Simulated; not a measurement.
Single-point calculation of Pd

The run: single-point calculation of Pd (2 atoms in the cell). Method and program: DFT LDA, scalar-relativistic, plane waves, PAW, no spin polarisation.

The structure derives from a Materials Project entry. It belongs to a series of runs on one base structure; here: band edges of the strained film's bulk. Figures and captions count atoms from 1; the log counts them from 0 in places.

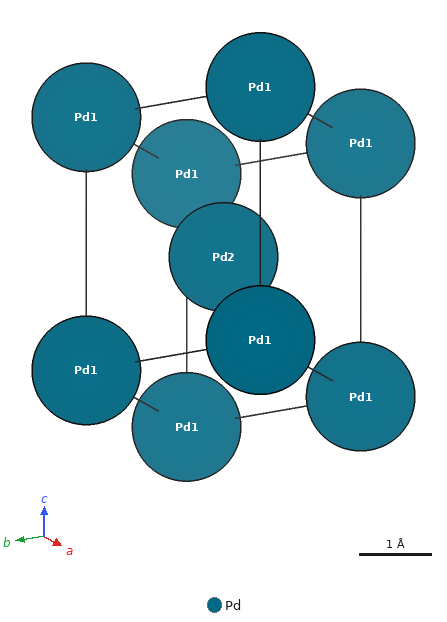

Figure 1. The structure as given in the input (spheres-only view of the reduced cell, seen at an oblique angle; atoms are numbered from 1 in the order of the input).

## Input file
```yaml
crystal:
  lattice:
    - [3.7454356741, 0.0, -0.0032011972]
    - [0.0, 3.7454370421, 0.0]
    - [-1.8744077613, 0.0, 1.9892343776]
  atoms:
    - { symbol: Pd, position: [0.0, 0.0, 0.0] }
    - { symbol: Pd, position: [0.5, 0.5, 0.0] }
basis:
  ecutwfc: 420
kpoints:
  mp_grid: { grid: [9, 9, 17] }
hamiltonian:
  xc: lda
scf:
  occupations: { method: gaussian, width: 0.1 }
output:
  forces: true
  stress: true
  eigenvalues: true
```

Launched with:
```bash
dft run input.yaml --threads 4 --pin off --max-ram 8192MiB --backend cpu --events-out ev --progress --plain --runs-dir out
```

## The program's output
```
Engine: dft, x86_64-unknown-linux-gnu
Pseudopotentials: kind: paw
Pseudopotential: Pd, paw, valence charge 18, recommended cutoff 420 eV (normal), Pd.paw
Functional definition: SPW92
  exchange = slater_x
  correlation = pw_c
Crystal: 2 atoms, lattice volume = 27.883 Å³
Basis set: ecut = 420 eV, 533 PW (Γ)
Bands: 22, of which v1, the nominal top of the filled ones, is band 18 counted from 1 (17 counted from 0)
Symmetry: 8 space group operations
Space group: C2/m (ITA 12), of the structure as read, at distance tolerance 3.0e-5 Å
k-points: 385 of 1377
Non-local potential: Pd, projectors of the file, l = 0: 2, l = 1: 2, l = 2: 2, l = 3: 1
PAW form: soft (Blöchl's): semilocal exchange-correlation on the pseudo side does not see the compensation charge
PAW frozen core: Pd, regenerated for the run's functional, and the local potential with it (the file was generated under x = pbe(κ = 0.804, μ = 0.2195149727645171), c = pbe(β = 0.06672455060314922))
PAW one-centre angular grid: Pd, 590 points (default); XC on 64 Gauss nodes
Initial density: superposition of atomic densities (neutral atoms: chi_scale 0, normalization atom), corrected by the library's trained network
Initial wavefunctions: pseudopotential atomic-orbital guess
Functional: x = slater, c = lda
SCF iter   1: F=—  HF=-13689.168488 eV  |F-HF|=—  |Δ(HF+E_count)|=         —  Δρ=1.17e-2  dr2=2.80e-2  ethr=1.77e-3  ⟨swp⟩=5.0  Hψ=38141  notcnv=0
preconditioner: auto → none  [metal: Δε(μ)=0.000 eV  Ē_g=9.804 eV  σ=0.100 eV  W_gap=0.00  n_scr=6 (ndim 8)  ℏωp=31.4 eV  f_vac=0.000  D(μ)=4.38/eV (n_scr^D=74)  sad-step TF]
SCF iter   2: F=—  HF=-13689.162402 eV  |F-HF|=—  |Δ(HF+E_count)|=   6.09e-3  Δρ=5.62e-3  dr2=6.25e-3  ethr=7.79e-5  ⟨swp⟩=1.0  Hψ=11552  notcnv=0
SCF iter   3: F=—  HF=-13689.160543 eV  |F-HF|=—  |Δ(HF+E_count)|=   1.86e-3  Δρ=4.24e-4  dr2=4.21e-5  ethr=1.74e-5  ⟨swp⟩=2.0  Hψ=11376  notcnv=0
SCF iter   4: F=—  HF=-13689.160523 eV  |F-HF|=—  |Δ(HF+E_count)|=   2.04e-5  Δρ=4.87e-5  dr2=2.62e-7  ethr=1.17e-7  ⟨swp⟩=2.0  Hψ=11889  notcnv=0
iter 5 did not close the SCF: its close was put off for the readings that it lacked (scf_convergence_deferred on its scf_iter line)
SCF iter   5: F=-13689.160523 eV  HF=-13689.160523 eV  |F-HF|=4.19e-9  |Δ(HF+E_count)|=   3.14e-7  Δρ=6.77e-6  dr2=7.95e-9  ethr=7.27e-10  ⟨swp⟩=2.3  Hψ=13551  notcnv=0
SCF iter   6: F=-13689.160523 eV  HF=-13689.160523 eV  |F-HF|=1.86e-10  |Δ(HF+E_count)|=  5.82e-11  Δρ=1.98e-6  dr2=3.75e-10  ethr=2.21e-11  ⟨swp⟩=2.0  Hψ=27603  notcnv=0
SCF 1 converged in 6 iterations: F = -13689.160523 eV  dr2 = 3.75e-10
  greatest PAW one-centre occupation: 0.998 electrons in one spin orbital (limit 2), on the Pd atom at site 1 (counted from 0), in its partial waves of l = 0
SCF converged after 6 iterations
Free energy (F): -13689.160523 eV
Harris-Foulkes:  -13689.160523 eV  (|F-HF|=1.86e-10)
Internal energy: -13689.138377 eV  (E = F + TS)
E sigma→0 (E₀):  -13689.149450 eV
Entropy (-TS):   -0.022146 eV (-11.073 meV/atom)
Fermi energy:    20.998445 eV
--- Per-component energies (eV) ---
  E_band       = -236.308982
  E_kinetic    = 1029.692167
  E_local      = -3346.605525  (includes V_loc(G=0)·N_el)
  E_nonlocal   = 445.485920
  E_hartree    = 1361.645420
  E_xc         = -336.809870
  E_vxc        = -424.559797  (∫ρ·V_xc dr)
  E_paw        = -7245.476492  (= ΣΔE_a)
  E_vpaw       = -663.612428  (= ΣTr[D̂ρ^β])
  E_aug_tail   = 0.000422  (compensation charges beyond the density's cutoff)
  E_ewald      = -5598.431887
  E_core_change = 1.361468  (= ΣΔE_core)
  E_smearing   = -0.022146  (= −TS)
  E_closure    = -0.000000  (closes the sum)
  Σ components = -13689.160523   (vs F -13689.160523, Δ=0.00e0)
--- Forces (eV/Å), atoms counted from 1 ---
  atom   1  Pd     0.00000000     0.00000000     0.00000000
  atom   2  Pd     0.00000000     0.00000000     0.00000000
  max |Σ_I F_I| component: 3.79e-29 eV/Å
--- Stress (GPa, compression-positive) ---
        5.612325      -0.000000      -0.039071
       -0.000000       5.553753      -0.000000
       -0.039070      -0.000000      -0.010735
  P = ⅓ Tr σ = 3.7184 GPa (37.184 kbar)
--- Band table (eV; the first three rows and the last of 385) ---
  k-point 0: bands = ["-63.1598", "-63.0571", "-29.1598", "-28.9132", "-28.8294", "-28.6659", "-28.6652", "-28.6601", "13.3026", "15.0833", "15.4181", "17.4703", "18.0995", "18.1002", "19.3125", "19.9989", "20.9409", "21.1091", "21.5916", "24.6748", "32.8119", "33.8058"]
  k-point 1: bands = ["-63.1571", "-63.0570", "-29.1517", "-28.9216", "-28.8297", "-28.6797", "-28.6705", "-28.6678", "13.4663", "15.1854", "15.5263", "17.3857", "18.1806", "18.1814", "19.2088", "20.0310", "20.5860", "20.7819", "21.5918", "25.2998", "32.7088", "33.7241"]
  k-point 2: bands = ["-63.1491", "-63.0570", "-29.1283", "-28.9456", "-28.8305", "-28.7253", "-28.6855", "-28.6834", "13.9372", "15.4650", "15.8483", "17.1502", "18.4198", "18.4206", "18.9360", "19.5571", "20.1238", "20.3612", "21.5922", "26.6286", "32.4612", "33.1409"]
  k-point 384: bands = ["-63.0920", "-63.0865", "-29.1565", "-29.1403", "-28.7797", "-28.7603", "-28.7230", "-28.7081", "15.3570", "15.4733", "17.4978", "17.5875", "18.2492", "18.2531", "19.5524", "19.8505", "20.5302", "20.8274", "21.8280", "23.0366", "29.3470", "30.3577"]
```

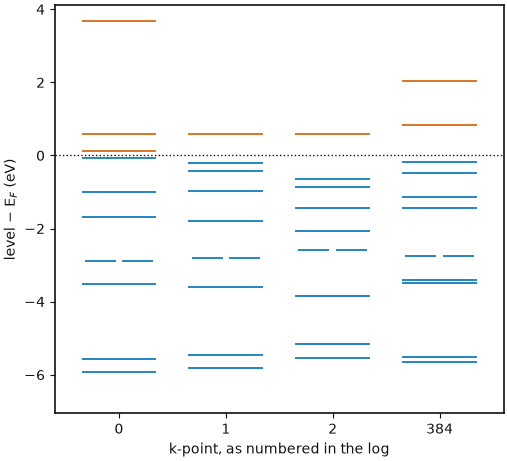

Figure 2. Kohn–Sham levels near the Fermi level (dotted) at the few k-points that the log prints; levels within 0.02 eV of each other stand side by side. The system is metallic on the full mesh.

## Summary

```csv
quantity,value
outcome,converged
space group (tolerance 0.01 Å),I4/mmm (139)
electrons treated,36
free energy,−13689.1605 eV
Fermi energy,20.998 eV
gap on the k-point mesh,none (metallic)
pressure,3.72 GPa
largest force (length of the vector),under 0.001 eV/Å
hardware,"4 threads of Intel Xeon (Granite Rapids), 32 GiB of memory available, shared host"
wall time,2.1 s (CPU time 6.8 s)
peak memory,0.47 GiB
```
